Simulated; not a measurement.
# B₂H₄SSi: one molecule under many settings

How do the results and run time of B₂H₄SSi respond when the settings are drawn wide?

The runs use an electronic-structure code, Gaussian basis; the settings change from run to run.

## Step 1: The molecule

An earlier PBE0-D4 in a triple-zeta def2 set relaxation fixed the geometry.

8 atoms, charge 0, spin multiplicity 1.

Atoms are counted from 1 here; the program's logs count them from 0.

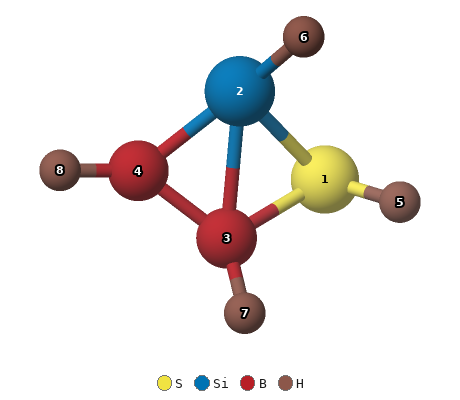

The structure; sulfur yellow, silicon blue, boron red, hydrogen brown; atoms are numbered from 1 in the order of the file.

## Step 2: BLYP/x2c-TZVPPall

Options: coordinates scaled by 1.05, D4 dispersion.

in.yaml reads:

```yaml
crystal:
  periodic: [false, false, false]
  atoms:
    - {symbol: S, position_ang: [-0.787024, 0.657412, -1.411116]}
    - {symbol: Si, position_ang: [-0.763687, 0.466679, 0.903153]}
    - {symbol: B, position_ang: [0.551289, -0.612670, -0.594031]}
    - {symbol: B, position_ang: [-0.080995, -1.374444, 0.776058]}
    - {symbol: H, position_ang: [0.028290, 1.796943, -1.681445]}
    - {symbol: H, position_ang: [-0.690288, 1.909536, 1.508627]}
    - {symbol: H, position_ang: [1.674632, -0.620573, -1.149185]}
    - {symbol: H, position_ang: [0.164489, -2.282840, 1.589350]}
basis:
  gaussian: {orbitals: x2c-TZVPPall}
hamiltonian: {xc: {name: BLYP}, dispersion: d4}
```

The run is started by

```console
$ dft run in.yaml --threads 2 --pin off --events-out ev --progress --plain --max-ram 4352MiB
```

The log of the run:

```text
Functional definition: BLYP
  name "BLYP"
  cite "Becke, Phys. Rev. A 38, 3098 (1988) doi:10.1103/PhysRevA.38.3098"
  cite "Lee, Yang & Parr, Phys. Rev. B 37, 785 (1988) doi:10.1103/PhysRevB.37.785"
  parameter beta = 0.0042
  parameter a = 0.04918
  parameter b = 0.132
  parameter c = 0.2533
  parameter d = 0.349
  exchange = b88_x(beta = beta)
  correlation = lyp_c(a = a, b = b, c = c, d = d)
1170 factors; their error is unknown
mean field evaluation 1: about -20162.8368 eV, gradient 6.1e1 eV
mean field evaluation 2: about -20027.0207 eV, gradient 1.7e2 eV
mean field evaluation 4: about -20174.3091 eV, gradient 2.1e1 eV
mean field evaluation 8: about -20175.8337 eV, gradient 2.2e-1 eV
mean field evaluation 16: about -20175.8026 eV, gradient 4.2e-4 eV
mean field -20175.80261827 eV, -741.4470705711 hartree, gradient 1.9e-5 eV, S^2 0.000000; 0 other end points of the search recorded, 0 dependent functions left out
reference -20175.80298097 eV, -741.4470839003 hartree; 22, 22 occupied and 180, 180 virtual orbitals, 1170 factors
Total energy: -20176.25173994 eV, -741.4635754883 hartree
Relativity: scalar
```

Wall time 2.9 s (2 threads of Arm Neoverse V1, shared host).

## Step 3: r2SCANh/def2-TZVPD

in.yaml reads:

```yaml
crystal:
  periodic: [false, false, false]
  atoms:
    - {symbol: S, position_ang: [-0.749546, 0.626106, -1.343920]}
    - {symbol: Si, position_ang: [-0.727321, 0.444457, 0.860145]}
    - {symbol: B, position_ang: [0.525037, -0.583495, -0.565743]}
    - {symbol: B, position_ang: [-0.077138, -1.308994, 0.739102]}
    - {symbol: H, position_ang: [0.026943, 1.711375, -1.601376]}
    - {symbol: H, position_ang: [-0.657417, 1.818606, 1.436788]}
    - {symbol: H, position_ang: [1.594887, -0.591022, -1.094462]}
    - {symbol: H, position_ang: [0.156656, -2.174133, 1.513666]}
basis:
  gaussian: {orbitals: def2-TZVPD}
hamiltonian: {xc: {name: r2SCANh}}
```

Launched as before.

The log of the run:

```text
Functional definition: r2SCANh
  name "r2SCANh"
  cite "Bursch, Neugebauer, Ehlert & Grimme, J. Chem. Phys. 156, 134105 (2022) doi:10.1063/5.0086040"
  cite "Furness, Kaplan, Ning, Perdew & Sun, J. Phys. Chem. Lett. 11, 8208 (2020) doi:10.1021/acs.jpclett.0c02405"
  cite "Furness, Kaplan, Ning, Perdew & Sun, J. Phys. Chem. Lett. 11, 9248 (2020) doi:10.1021/acs.jpclett.0c03077"
  parent r2scan
  parameter a = 0.1
  parameter k0 = 0.174
  parameter k1 = 0.065
  parameter a1 = 4.9479
  exchange = (1 - a)*r2scan_x(k0 = k0, k1 = k1, a1 = a1) + a*exact_x
  correlation = r2scan_c
1102 factors; their error is unknown
mean field evaluation 1: about -20117.8272 eV, gradient 5.4e1 eV
mean field evaluation 2: about -20066.3712 eV, gradient 1.2e2 eV
mean field evaluation 4: about -20127.6668 eV, gradient 6.3e0 eV
mean field evaluation 8: about -20127.7807 eV, gradient 1.9e-1 eV
mean field evaluation 16: about -20127.7811 eV, gradient 5.0e-4 eV
mean field -20127.78113928 eV, -739.6823137686 hartree, gradient 1.6e-5 eV, S^2 0.000000; 0 other end points of the search recorded, 0 dependent functions left out
reference -20127.78115685 eV, -739.6823144141 hartree; 22, 22 occupied and 177, 177 virtual orbitals, 1102 factors
Total energy: -20127.78115685 eV, -739.6823144141 hartree
```

Run time: 7 s. Hardware: 2 threads of Arm Neoverse V1, shared host.

## Step 4: PBE/x2c-TZVPPall

Set apart from the defaults: multiplicity 3, atoms shaken by 0.03 Å, density fitting with def2-universal-jkfit, a point charge of 0.50 e beside it.

in.yaml reads:

```yaml
crystal:
  periodic: [false, false, false]
  atoms:
    - {symbol: S, position_ang: [-0.781373, 0.562691, -1.365409]}
    - {symbol: Si, position_ang: [-0.696388, 0.439193, 0.893324]}
    - {symbol: B, position_ang: [0.524317, -0.614118, -0.543981]}
    - {symbol: B, position_ang: [-0.104360, -1.307728, 0.758142]}
    - {symbol: H, position_ang: [0.041846, 1.707245, -1.630276]}
    - {symbol: H, position_ang: [-0.681451, 1.788531, 1.494644]}
    - {symbol: H, position_ang: [1.675661, -0.635520, -1.095984]}
    - {symbol: H, position_ang: [0.113767, -2.188120, 1.516840]}
basis:
  gaussian: {orbitals: x2c-TZVPPall, fitting: {mean_field: def2-universal-jkfit}, point_charges: [{charge: 0.50, position_ang: [4.529, 0.622, -0.402]}]}
magnetization: {spin_polarized: true, initial_magnetization: 2}
hamiltonian: {xc: {name: PBE}}
```

Launched as before.

The log of the run:

```text
Functional definition: PBE
  name "PBE"
  cite "Perdew, Burke & Ernzerhof, Phys. Rev. Lett. 77, 3865 (1996) doi:10.1103/PhysRevLett.77.3865"
  parent pbe
  parameter kappa = 0.804
  parameter beta = 0.06672455060314922
  exchange = pbe_x(kappa = kappa, mu = beta*pi^2/3)
  correlation = pbe_c(beta = beta)
478 factors; integrals over basis functions are off by at most 1.3e0 eV
mean field evaluation 1: about -20146.3881 eV, gradient 5.0e1 eV
mean field evaluation 2: about -20011.3912 eV, gradient 1.2e2 eV
mean field evaluation 4: about -20155.7833 eV, gradient 2.9e1 eV
mean field evaluation 8: about -20163.2078 eV, gradient 7.4e-1 eV
mean field evaluation 16: about -20163.2115 eV, gradient 4.0e-3 eV
mean field evaluation 32: about -20158.0264 eV, gradient 1.7e1 eV
mean field -20163.21152022 eV, -740.9843562523 hartree, gradient 2.6e-5 eV, S^2 2.008910; 8 other end points of the search recorded, 0 dependent functions left out
reference -20163.21156635 eV, -740.9843579477 hartree; 23, 21 occupied and 179, 181 virtual orbitals, 478 factors
Total energy: -20163.21156635 eV, -740.9843579477 hartree
Relativity: scalar
```

Run time: 12 s. Hardware: 2 threads of Arm Neoverse V1, shared host.

⟨S²⟩ 2.009.

## Step 5: PBE0/6-31G

Options: atoms shaken by 0.03 Å, relativity set to scalar.

in.yaml reads:

```yaml
crystal:
  periodic: [false, false, false]
  atoms:
    - {symbol: S, position_ang: [-0.767758, 0.661635, -1.359623]}
    - {symbol: Si, position_ang: [-0.683499, 0.471429, 0.881708]}
    - {symbol: B, position_ang: [0.563953, -0.564446, -0.592165]}
    - {symbol: B, position_ang: [-0.052018, -1.268250, 0.779867]}
    - {symbol: H, position_ang: [0.027050, 1.653982, -1.603492]}
    - {symbol: H, position_ang: [-0.676786, 1.803468, 1.418448]}
    - {symbol: H, position_ang: [1.579151, -0.572107, -1.110249]}
    - {symbol: H, position_ang: [0.182287, -2.154724, 1.515371]}
basis:
  gaussian: {orbitals: 6-31G}
hamiltonian: {xc: {name: PBE0}, pseudopotentials: {relativity: scalar}}
output: {forces: true}
```

Same command.

The log of the run:

```text
Functional definition: PBE0
  name "PBE0"
  cite "Adamo & Barone, J. Chem. Phys. 110, 6158 (1999) doi:10.1063/1.478522"
  cite "Perdew, Burke & Ernzerhof, Phys. Rev. Lett. 77, 3865 (1996) doi:10.1103/PhysRevLett.77.3865"
  parent pbe
  parameter a = 0.25
  parameter kappa = 0.804
  parameter beta = 0.06672455060314922
  exchange = (1 - a)*pbe_x(kappa = kappa, mu = beta*pi^2/3) + a*exact_x
  correlation = pbe_c(beta = beta)
663 factors; integrals over basis functions are off by at most 2.4e-4 eV
mean field evaluation 1: about -20154.2864 eV, gradient 3.1e1 eV
mean field evaluation 2: about -20148.2487 eV, gradient 4.8e1 eV
mean field evaluation 4: about -20157.8876 eV, gradient 3.4e0 eV
mean field evaluation 8: about -20158.0761 eV, gradient 1.7e-1 eV
mean field evaluation 16: about -20158.0763 eV, gradient 2.9e-5 eV
mean field -20158.07627516 eV, -740.7956394771 hartree, gradient 2.9e-5 eV, S^2 0.000000; 0 other end points of the search recorded, 0 dependent functions left out
the calculation of the forces begins
reference -20158.07629973 eV, -740.7956403801 hartree; 22, 22 occupied and 30, 30 virtual orbitals, 663 factors
Total energy: -20158.07629973 eV, -740.7956403801 hartree
Relativity: scalar
Atom 0 at    -0.767758     0.661635    -1.359623 Å, force    -1.448037    -1.469580    -0.682662 eV/Å
Atom 1 at    -0.683499     0.471429     0.881708 Å, force    -0.559205    -0.368639     1.289265 eV/Å
Atom 2 at     0.563953    -0.564446    -0.592165 Å, force    -1.167625    -1.156379     1.339735 eV/Å
Atom 3 at    -0.052018    -1.268250     0.779867 Å, force     0.462680    -0.323986    -1.179565 eV/Å
Atom 4 at     0.027050     1.653982    -1.603492 Å, force     1.349608     2.071671    -0.762178 eV/Å
Atom 5 at    -0.676786     1.803468     1.418448 Å, force    -0.011384     1.242767     0.434954 eV/Å
Atom 6 at     1.579151    -0.572107    -1.110249 Å, force     1.257047     0.093435    -0.669655 eV/Å
Atom 7 at     0.182287    -2.154724     1.515371 Å, force     0.116915    -0.089289     0.230106 eV/Å
Dipole moment:     0.041713     0.630623    -0.095009 e Å
```

It took 1.4 s on 2 threads of Arm Neoverse V1, shared host.

Largest force 2.587 eV/Å, dipole 3.07 D.

## Step 6: revPBE/def2-SVP

Options: atoms shaken by 0.08 Å, D3(BJ) with three-body dispersion, relativity set to none.

in.yaml reads:

```yaml
crystal:
  periodic: [false, false, false]
  atoms:
    - {symbol: S, position_ang: [-0.743082, 0.594623, -1.390656]}
    - {symbol: Si, position_ang: [-0.731985, 0.499930, 0.729190]}
    - {symbol: B, position_ang: [0.488242, -0.540327, -0.735784]}
    - {symbol: B, position_ang: [-0.077986, -1.241438, 0.635778]}
    - {symbol: H, position_ang: [0.019349, 1.717747, -1.608888]}
    - {symbol: H, position_ang: [-0.595636, 1.836253, 1.523555]}
    - {symbol: H, position_ang: [1.425976, -0.708758, -1.095835]}
    - {symbol: H, position_ang: [0.057009, -2.275175, 1.559542]}
basis:
  gaussian: {orbitals: def2-SVP}
hamiltonian: {xc: {name: revPBE}, dispersion: d3bjatm, pseudopotentials: {relativity: none}}
output: {forces: true}
```

Same command.

The log of the run:

```text
Functional definition: revPBE
  name "revPBE"
  cite "Zhang & Yang, Phys. Rev. Lett. 80, 890 (1998) doi:10.1103/PhysRevLett.80.890"
  cite "Perdew, Burke & Ernzerhof, Phys. Rev. Lett. 77, 3865 (1996) doi:10.1103/PhysRevLett.77.3865"
  parameter kappa = 1.245
  parameter beta = 0.06672455060314922
  exchange = pbe_x(kappa = kappa, mu = beta*pi^2/3)
  correlation = pbe_c(beta = beta)
941 factors; their error is unknown
mean field evaluation 1: about -20105.6013 eV, gradient 5.6e1 eV
mean field evaluation 2: about -20030.4805 eV, gradient 1.3e2 eV
mean field evaluation 4: about -20116.4572 eV, gradient 1.4e1 eV
mean field evaluation 8: about -20117.1667 eV, gradient 2.0e-1 eV
mean field evaluation 16: about -20117.1076 eV, gradient 3.5e-4 eV
mean field -20117.10758227 eV, -739.2900677830 hartree, gradient 5.9e-5 eV, S^2 0.000000; 0 other end points of the search recorded, 0 dependent functions left out
the calculation of the forces begins
reference -20117.10762224 eV, -739.2900692521 hartree; 22, 22 occupied and 62, 62 virtual orbitals, 941 factors
Total energy: -20117.60464419 eV, -739.3083344716 hartree
Atom 0 at    -0.743082     0.594623    -1.390656 Å, force    -1.072579     1.442533    -2.354272 eV/Å
Atom 1 at    -0.731985     0.499930     0.729190 Å, force    -0.210180     0.521315     2.608920 eV/Å
Atom 2 at     0.488242    -0.540327    -0.735784 Å, force    -5.397681    -0.595877     3.896818 eV/Å
Atom 3 at    -0.077986    -1.241438     0.635778 Å, force     0.045559    -2.685563     1.709606 eV/Å
Atom 4 at     0.019349     1.717747    -1.608888 Å, force     0.090067     0.442031    -0.442667 eV/Å
Atom 5 at    -0.595636     1.836253     1.523555 Å, force    -0.026372    -0.330545    -0.695051 eV/Å
Atom 6 at     1.425976    -0.708758    -1.095835 Å, force     6.638980    -0.779412    -2.901728 eV/Å
Atom 7 at     0.057009    -2.275175     1.559542 Å, force    -0.067793     1.985517    -1.821625 eV/Å
Dipole moment:    -0.077924     0.636893    -0.282118 e Å
```

It took 1.2 s on 2 threads of Arm Neoverse V1, shared host.

Largest force 7.287 eV/Å, dipole 3.37 D.

[end of part 1 of 2]
